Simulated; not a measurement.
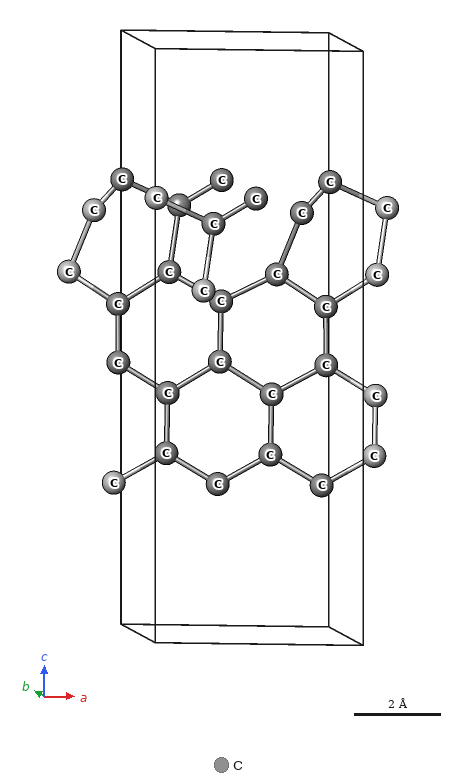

**Figure 1.** The input geometry (ball-and-stick view of the cell of the calculation, with the vacuum cut short, seen slightly off an axis; neighbours outside the cell are drawn fainter). An atom can appear more than once, as a periodic image.

## Run report: C, geometry relaxation (part 1 of 3)

C (slab, 16 atoms in the cell), computed with DFT PBEsol, scalar-relativistic, plane waves, PAW, no spin polarisation.

The structure derives from an entry of the Crystallography Open Database. The input holds or restrains some coordinates. Forces given for the steps count only the free coordinates. It belongs to a series of runs on one base structure; here: upper atoms moved at random (sigma 0.25 Å), then relaxed.

**Input file**
```yaml
crystal:
  lattice:
    - [4.9178205033, 0.0, 0.0]
    - [-1.2294551258, 3.667449709, 0.0]
    - [0.0, 0.0, 21.9639274759]
  atoms:
    - { symbol: C, position: [0.3983933933, 0.5935735732, 0.341468984] }
    - { symbol: C, position: [0.8983933933, 0.5935735732, 0.341468984] }
    - { symbol: C, position: [0.657797642, 0.631190568, 0.3731705533] }
    - { symbol: C, position: [0.157797642, 0.631190568, 0.3731705533] }
    - { symbol: C, position: [0.676488911, 0.7059556438, 0.4365891382] }
    - { symbol: C, position: [0.176488911, 0.7059556438, 0.4365891382] }
    - { symbol: C, position: [0.944646204, 0.7405434163, 0.4680754114] }
    - { symbol: C, position: [0.4303150321, 0.7267218574, 0.4706994101] }
    - { symbol: C, position: [0.9547207894, 0.812022842, 0.5297010127] }
    - { symbol: C, position: [0.4502124302, 0.8065412398, 0.5340915886] }
    - { symbol: C, position: [0.2090226585, 0.8578347333, 0.5639613598] }
    - { symbol: C, position: [0.7257408292, 0.8557658693, 0.56304152] }
    - { symbol: C, position: [0.2774144319, 0.9830102197, 0.6336116539] }
    - { symbol: C, position: [0.8435133675, 0.8367470879, 0.6299566409] }
    - { symbol: C, position: [0.4837846861, 0.9943977548, 0.6611706661] }
    - { symbol: C, position: [0.9862942593, 0.87955981, 0.6627537744] }
basis:
  ecutwfc: 420
kpoints:
  mp_grid: { grid: [8, 10, 1] }
hamiltonian:
  xc: pbesol
scf:
  occupations: { method: gaussian, width: 0.05 }
output:
  forces: true
  eigenvalues: true
  write_density: true
  write_potential: true
  elf: true
  volumetric_format: npy
relax:
  adjacent_minimum: "off"
  f_tol: 0.02
  max_steps: 90
  constraints: [{ sites: [0, 1, 2, 3, 4, 5] }]
efield:
  axis: 3
  dipole_correction: true
  ramp_width: 0.04
```

Command:
```bash
dft run input.yaml --threads 2 --pin off --max-ram 5120MiB --backend cpu --events-out ev --progress --plain --runs-dir out
```

**Output**
```
Engine: dft, x86_64-unknown-linux-gnu
Pseudopotentials: kind: paw
Pseudopotential: C, paw, valence charge 4, recommended cutoff 420 eV (normal), C.paw
Functional definition: PBEsol
  exchange = pbesol_x
  correlation = pbesol_c
Crystal: 16 atoms, lattice volume = 396.138 Å³
Basis set: ecut = 420 eV, 7767 PW (Γ), exchange–correlation on 72×54×300 points (8 copies of the dense FFT grid, shifted against one another)
Bands: 48, of which v1, the nominal top of the filled ones, is band 32 counted from 1 (31 counted from 0)
Symmetry: 1 space group operations
Space group: P1 (ITA 1), of the structure as read, at distance tolerance 7.3e-5 Å
k-points: 42 of 80 (time reversal used)
Non-local potential: C, projectors of the file, l = 0: 2, l = 1: 2, l = 2: 1
PAW form: soft (Blöchl's): semilocal exchange-correlation on the pseudo side does not see the compensation charge
PAW frozen core: C, regenerated for the run's functional, and the local potential with it (the file was generated under x = pbe(κ = 0.804, μ = 0.2195149727645171), c = pbe(β = 0.06672455060314922))
PAW one-centre angular grid: C, 110 points (default); XC on 64 Gauss nodes
Initial density: superposition of atomic densities (neutral atoms: chi_scale 0, normalization atom), corrected by the library's trained network
Initial wavefunctions: pseudopotential atomic-orbital guess
Functional: x = pbesol(κ = 0.804, μ = 0.12345679012345678), c = pbesol(β = 0.046)
SCF iter   1: F=—  HF=-3922.126017 eV  |F-HF|=—  |Δ(HF+E_count)|=         —  Δρ=1.79e-2  dr2=2.14e0  ethr=1.77e-3  p=0.048 e·Å  D=2.18e-2 V/Å  ΔV_dip=-0.48 eV  dr2_dipole=5.87e-1  V_vac-E_F(+/−)=7.00/7.48 eV  ⟨swp⟩=11.1  Hψ=13201  notcnv=0  defer=258
efield: sawtooth ramp at fractional position 0.9821 (placed from the atoms, in the widest stretch of the axis that holds none; the zero of the levels goes with the place), width 0.0400; the density the first Hamiltonian is built on has a dipole p = 0.048 e·Å; the dipole correction subtracts the counter field D = 2.18e-2 V/Å, which shifts the + side's vacuum level by -0.48 eV against the − side's; the planar-averaged density in the ramp window peaks in size at 1.5e-4 e/Å³
preconditioner: auto → LDOS  [metal: Δε(μ)=0.005 eV  Ē_g=13.326 eV  σ=0.050 eV  W_gap=0.06  n_scr=64 (ndim 8)  ℏωp=14.9 eV  f_vac=0.545  D(μ)=9.84/eV (n_scr^D=68)  β→1.0]
SCF iter   2: F=—  HF=-3922.036693 eV  |F-HF|=—  |Δ(HF+E_count)|=   8.93e-2  Δρ=1.07e-2  dr2=1.51e0  ethr=1.77e-3  p=0.056 e·Å  D=2.56e-2 V/Å  ΔV_dip=-0.56 eV  dr2_dipole=3.27e-1  V_vac-E_F(+/−)=6.50/7.07 eV  ⟨swp⟩=2.8  Hψ=3799  notcnv=0  defer=417
SCF iter   3: F=—  HF=-3921.982882 eV  |F-HF|=—  |Δ(HF+E_count)|=   5.38e-2  Δρ=6.23e-3  dr2=2.29e-1  ethr=1.77e-3  p=0.017 e·Å  D=7.60e-3 V/Å  ΔV_dip=-0.17 eV  dr2_dipole=2.86e-2  V_vac-E_F(+/−)=6.77/6.93 eV  ⟨swp⟩=2.3  Hψ=2327  notcnv=0  defer=417
SCF iter   4: F=—  HF=-3921.970002 eV  |F-HF|=—  |Δ(HF+E_count)|=   1.29e-2  Δρ=4.09e-3  dr2=1.17e-1  ethr=3.58e-4  p=0.021 e·Å  D=9.73e-3 V/Å  ΔV_dip=-0.21 eV  dr2_dipole=6.22e-3  V_vac-E_F(+/−)=6.60/6.81 eV  ⟨swp⟩=2.0  Hψ=2686  notcnv=0  defer=417
SCF iter   5: F=—  HF=-3921.963337 eV  |F-HF|=—  |Δ(HF+E_count)|=   6.66e-3  Δρ=2.41e-3  dr2=4.41e-2  ethr=1.83e-4  p=0.008 e·Å  D=3.70e-3 V/Å  ΔV_dip=-0.08 eV  dr2_dipole=6.48e-4  V_vac-E_F(+/−)=6.65/6.73 eV  ⟨swp⟩=2.0  Hψ=1772  notcnv=0  defer=417
SCF iter   6: F=—  HF=-3921.959347 eV  |F-HF|=—  |Δ(HF+E_count)|=   3.99e-3  Δρ=9.83e-4  dr2=9.18e-3  ethr=6.90e-5  p=-0.005 e·Å  D=-2.34e-3 V/Å  ΔV_dip=0.05 eV  dr2_dipole=2.00e-4  V_vac-E_F(+/−)=6.68/6.63 eV  ⟨swp⟩=2.1  Hψ=2324  notcnv=0  defer=415
SCF iter   7: F=—  HF=-3921.958178 eV  |F-HF|=—  |Δ(HF+E_count)|=   1.17e-3  Δρ=3.63e-4  dr2=2.50e-3  ethr=1.43e-5  p=-0.007 e·Å  D=-3.21e-3 V/Å  ΔV_dip=0.07 eV  dr2_dipole=7.75e-4  V_vac-E_F(+/−)=6.68/6.61 eV  ⟨swp⟩=2.9  Hψ=2490  notcnv=0  defer=415
SCF iter   8: F=—  HF=-3921.958156 eV  |F-HF|=—  |Δ(HF+E_count)|=   2.21e-5  Δρ=3.96e-4  dr2=1.72e-3  ethr=3.91e-6  p=-0.003 e·Å  D=-1.59e-3 V/Å  ΔV_dip=0.03 eV  dr2_dipole=1.99e-4  V_vac-E_F(+/−)=6.68/6.64 eV  ⟨swp⟩=2.0  Hψ=1880  notcnv=0  defer=415
SCF iter   9: F=—  HF=-3921.958017 eV  |F-HF|=—  |Δ(HF+E_count)|=   1.39e-4  Δρ=2.18e-4  dr2=8.00e-4  ethr=2.69e-6  p=0.000 e·Å  D=6.23e-5 V/Å  ΔV_dip=-0.00 eV  dr2_dipole=1.81e-4  V_vac-E_F(+/−)=6.68/6.68 eV  ⟨swp⟩=1.2  Hψ=1619  notcnv=0  defer=415
SCF iter  10: F=—  HF=-3921.958040 eV  |F-HF|=—  |Δ(HF+E_count)|=   2.32e-5  Δρ=4.18e-5  dr2=1.41e-5  ethr=1.25e-6  p=0.002 e·Å  D=1.01e-3 V/Å  ΔV_dip=-0.02 eV  dr2_dipole=2.08e-6  V_vac-E_F(+/−)=6.68/6.70 eV  ⟨swp⟩=1.6  Hψ=1638  notcnv=0  defer=415
iter 11 did not close the SCF: its close was put off until two iterations running show no level that it waits for move by more than its bar (scf_convergence_deferred on its scf_iter line)
SCF iter  11: F=-3921.958040 eV  HF=-3921.958041 eV  |F-HF|=1.33e-6  |Δ(HF+E_count)|=   1.44e-6  Δρ=2.38e-5  dr2=3.41e-6  ethr=1.56e-8  p=0.003 e·Å  D=1.31e-3 V/Å  ΔV_dip=-0.03 eV  dr2_dipole=4.33e-7  V_vac-E_F(+/−)=6.68/6.71 eV  ⟨swp⟩=30.5  Hψ=23171  notcnv=0
iter 12 did not close the SCF: its close was put off until two iterations running show no level that it waits for move by more than its bar (scf_convergence_deferred on its scf_iter line)
SCF iter  12: F=-3921.958041 eV  HF=-3921.958042 eV  |F-HF|=6.15e-7  |Δ(HF+E_count)|=   3.59e-7  Δρ=1.26e-5  dr2=1.49e-6  ethr=5.33e-9  p=0.003 e·Å  D=1.41e-3 V/Å  ΔV_dip=-0.03 eV  dr2_dipole=2.05e-7  V_vac-E_F(+/−)=6.68/6.71 eV  ⟨swp⟩=14.2  Hψ=15855  notcnv=0
SCF iter  13: F=-3921.958042 eV  HF=-3921.958042 eV  |F-HF|=2.32e-7  |Δ(HF+E_count)|=   3.31e-7  Δρ=7.97e-6  dr2=5.28e-7  ethr=2.32e-9  p=0.003 e·Å  D=1.47e-3 V/Å  ΔV_dip=-0.03 eV  dr2_dipole=9.16e-8  V_vac-E_F(+/−)=6.68/6.71 eV  ⟨swp⟩=13.7  Hψ=14993  notcnv=0
SCF 1 converged in 13 iterations: F = -3921.958042 eV  dr2 = 5.28e-7
  greatest PAW one-centre occupation: 0.769 electrons in one spin orbital (limit 2), on the C atom at site 14 (counted from 0), in its partial waves of l = 0
relax step   1: F+E_penalty+E_count = -3921.95804169 eV  Δ(F+E_penalty+E_count) = +0.000e0 eV  max|allowed force component| = 3.834e1 eV/Å  Δτ_max = 0.0000 Å  (13 SCF iters, dr2 threshold 1.00e-5 eV, accepted)
Initial density: handed on by an earlier stage of this run
Initial wavefunctions: those handed on with the density
SCF iter   1: F=—  HF=-3931.359851 eV  |F-HF|=—  |Δ(HF+E_count)|=         —  Δρ=4.12e-2  dr2=3.00e1  ethr=3.10e-3  p=0.003 e·Å  D=1.47e-3 V/Å  ΔV_dip=-0.03 eV  dr2_dipole=1.38e1  V_vac-E_F(+/−)=6.51/6.54 eV  ⟨swp⟩=5.0  Hψ=6964  notcnv=0  defer=273
efield: sawtooth ramp at fractional position 0.9821 (handed on by an earlier solve), width 0.0400; the density the first Hamiltonian is built on has a dipole p = 0.003 e·Å; the dipole correction subtracts the counter field D = 1.47e-3 V/Å, which shifts the + side's vacuum level by -0.03 eV against the − side's; the planar-averaged density in the ramp window peaks in size at 3.7e-7 e/Å³
preconditioner: auto → LDOS  [metal: Δε(μ)=0.010 eV  Ē_g=13.164 eV  σ=0.050 eV  W_gap=0.12  n_scr=64 (ndim 8)  ℏωp=14.9 eV  f_vac=0.546  D(μ)=12.26/eV (n_scr^D=86)  β→1.0]
SCF iter   2: F=—  HF=-3930.132469 eV  |F-HF|=—  |Δ(HF+E_count)|=    1.23e0  Δρ=2.13e-2  dr2=2.72e0  ethr=3.10e-3  p=-0.006 e·Å  D=-2.69e-3 V/Å  ΔV_dip=0.06 eV  dr2_dipole=7.62e-1  V_vac-E_F(+/−)=6.78/6.72 eV  ⟨swp⟩=3.0  Hψ=4319  notcnv=0  defer=396
SCF iter   3: F=—  HF=-3929.818350 eV  |F-HF|=—  |Δ(HF+E_count)|=   3.14e-1  Δρ=1.55e-2  dr2=7.27e0  ethr=3.10e-3  p=0.041 e·Å  D=1.87e-2 V/Å  ΔV_dip=-0.41 eV  dr2_dipole=3.98e0  V_vac-E_F(+/−)=6.42/6.83 eV  ⟨swp⟩=2.3  Hψ=3203  notcnv=0  defer=396  recentre
SCF iter   4: F=—  HF=-3929.709218 eV  |F-HF|=—  |Δ(HF+E_count)|=   1.09e-1  Δρ=4.04e-3  dr2=5.72e-1  ethr=3.10e-3  p=0.012 e·Å  D=5.50e-3 V/Å  ΔV_dip=-0.12 eV  dr2_dipole=2.85e-1  V_vac-E_F(+/−)=6.61/6.73 eV  ⟨swp⟩=2.2  Hψ=2519  notcnv=0  defer=356
SCF iter   5: F=—  HF=-3929.703753 eV  |F-HF|=—  |Δ(HF+E_count)|=   5.46e-3  Δρ=1.72e-3  dr2=6.95e-2  ethr=8.94e-4  p=0.012 e·Å  D=5.53e-3 V/Å  ΔV_dip=-0.12 eV  dr2_dipole=3.32e-2  V_vac-E_F(+/−)=6.62/6.75 eV  ⟨swp⟩=1.0  Hψ=1661  notcnv=0  defer=356
SCF iter   6: F=—  HF=-3929.703302 eV  |F-HF|=—  |Δ(HF+E_count)|=   4.52e-4  Δρ=9.38e-4  dr2=2.19e-2  ethr=1.09e-4  p=0.013 e·Å  D=6.12e-3 V/Å  ΔV_dip=-0.13 eV  dr2_dipole=1.14e-2  V_vac-E_F(+/−)=6.62/6.76 eV  ⟨swp⟩=1.0  Hψ=1811  notcnv=0  defer=356
SCF iter   7: F=—  HF=-3929.703031 eV  |F-HF|=—  |Δ(HF+E_count)|=   2.71e-4  Δρ=4.77e-4  dr2=6.16e-3  ethr=3.42e-5  p=0.013 e·Å  D=5.89e-3 V/Å  ΔV_dip=-0.13 eV  dr2_dipole=3.13e-3  V_vac-E_F(+/−)=6.63/6.75 eV  ⟨swp⟩=1.0  Hψ=1716  notcnv=0  defer=356
SCF iter   8: F=—  HF=-3929.702919 eV  |F-HF|=—  |Δ(HF+E_count)|=   1.11e-4  Δρ=1.94e-4  dr2=2.69e-4  ethr=9.63e-6  p=0.012 e·Å  D=5.66e-3 V/Å  ΔV_dip=-0.12 eV  dr2_dipole=3.71e-5  V_vac-E_F(+/−)=6.63/6.75 eV  ⟨swp⟩=1.0  Hψ=1679  notcnv=0  defer=356
SCF iter   9: F=—  HF=-3929.702899 eV  |F-HF|=—  |Δ(HF+E_count)|=   2.01e-5  Δρ=1.04e-4  dr2=1.80e-4  ethr=4.21e-7  p=0.012 e·Å  D=5.61e-3 V/Å  ΔV_dip=-0.12 eV  dr2_dipole=7.53e-5  V_vac-E_F(+/−)=6.63/6.75 eV  ⟨swp⟩=2.0  Hψ=2532  notcnv=0  defer=356
SCF iter  10: F=-3929.702802 eV  HF=-3929.702900 eV  |F-HF|=9.82e-5  |Δ(HF+E_count)|=   6.63e-7  Δρ=6.52e-5  dr2=7.35e-5  ethr=1.56e-7  p=0.012 e·Å  D=5.62e-3 V/Å  ΔV_dip=-0.12 eV  dr2_dipole=3.44e-5  V_vac-E_F(+/−)=6.63/6.75 eV  ⟨swp⟩=25.1  Hψ=21502  notcnv=0
SCF 2 converged in 10 iterations: F = -3929.702802 eV  dr2 = 7.35e-5
  greatest PAW one-centre occupation: 0.735 electrons in one spin orbital (limit 2), on the C atom at site 14 (counted from 0), in its partial waves of l = 0
relax step   2: F+E_penalty+E_count = -3929.70280180 eV  Δ(F+E_penalty+E_count) = -7.745e0 eV  max|allowed force component| = 7.288e0 eV/Å  Δτ_max = 0.2000 Å  (10 SCF iters, dr2 threshold 1.00e-4 eV, accepted)
[... from here on the SCF iterations and repeated set-up lines of each step are left out, up to the last step ...]
SCF 3 converged in 10 iterations: F = -3931.230500 eV  dr2 = 1.46e-5
relax step   3: F+E_penalty+E_count = -3931.23049987 eV  Δ(F+E_penalty+E_count) = -1.528e0 eV  max|allowed force component| = 5.426e0 eV/Å  Δτ_max = 0.1945 Å  (10 SCF iters, dr2 threshold 1.00e-4 eV, accepted)
SCF 4 converged in 10 iterations: F = -3932.676145 eV  dr2 = 3.16e-5
relax step   4: F+E_penalty+E_count = -3932.67614508 eV  Δ(F+E_penalty+E_count) = -1.446e0 eV  max|allowed force component| = 3.193e0 eV/Å  Δτ_max = 0.1949 Å  (10 SCF iters, dr2 threshold 1.00e-4 eV, accepted)
SCF 5 converged in 9 iterations: F = -3933.269816 eV  dr2 = 6.83e-5
relax step   5: F+E_penalty+E_count = -3933.26981622 eV  Δ(F+E_penalty+E_count) = -5.937e-1 eV  max|allowed force component| = 9.168e-1 eV/Å  Δτ_max = 0.2000 Å  (9 SCF iters, dr2 threshold 1.00e-4 eV, accepted)
SCF 6 converged in 7 iterations: F = -3933.285594 eV  dr2 = 3.21e-5
relax step   6: F+E_penalty+E_count = -3933.28559432 eV  Δ(F+E_penalty+E_count) = -1.578e-2 eV  max|allowed force component| = 1.469e-1 eV/Å  Δτ_max = 0.1125 Å  (7 SCF iters, dr2 threshold 6.93e-5 eV, accepted)
SCF 7 converged in 9 iterations: F = -3933.272718 eV  dr2 = 8.62e-7
relax step   7: F+E_penalty+E_count = -3933.27271821 eV  Δ(F+E_penalty+E_count) = +1.288e-2 eV  max|allowed force component| = 4.638e-1 eV/Å  Δτ_max = 0.0596 Å  (9 SCF iters, dr2 threshold 1.35e-6 eV, rejected (line search))
SCF 8 converged in 10 iterations: F = -3933.289830 eV  dr2 = 5.93e-8
relax step   8: F+E_penalty+E_count = -3933.28983040 eV  Δ(F+E_penalty+E_count) = -4.236e-3 eV  max|allowed force component| = 8.159e-2 eV/Å  Δτ_max = 0.0288 Å  (10 SCF iters, accepted)
SCF 9 converged in 7 iterations: F = -3933.290076 eV  dr2 = 2.67e-7
relax step   9: F+E_penalty+E_count = -3933.29007601 eV  Δ(F+E_penalty+E_count) = -2.456e-4 eV  max|allowed force component| = 1.135e-1 eV/Å  Δτ_max = 0.0244 Å  (7 SCF iters, dr2 threshold 4.16e-7 eV, accepted)
SCF 10 converged in 6 iterations: F = -3933.289652 eV  dr2 = 2.72e-6
relax step  10: F+E_penalty+E_count = -3933.28965213 eV  Δ(F+E_penalty+E_count) = +4.239e-4 eV  max|allowed force component| = 9.176e-2 eV/Å  Δτ_max = 0.0293 Å  (6 SCF iters, dr2 threshold 3.97e-6 eV, rejected (line search))
SCF 11 converged in 9 iterations: F = -3933.290484 eV  dr2 = 6.43e-8
relax step  11: F+E_penalty+E_count = -3933.29048389 eV  Δ(F+E_penalty+E_count) = -4.079e-4 eV  max|allowed force component| = 1.824e-2 eV/Å  Δτ_max = 0.0143 Å  (9 SCF iters, accepted)
SCF 12 converged in 5 iterations: F = -3933.290561 eV  dr2 = 7.08e-8
relax step  12: F+E_penalty+E_count = -3933.29056060 eV  Δ(F+E_penalty+E_count) = -7.671e-5 eV  max|allowed force component| = 9.174e-3 eV/Å  Δτ_max = 0.0150 Å  (5 SCF iters, accepted)
```

Time and hardware: the PBEsol relaxation behind this (16 atoms in its input) took 4.7 min of wall time on 2 threads of Intel Xeon 6975P-C (Granite Rapids), with a peak memory of 1.1 GiB. The host was shared, and the program was a development build.
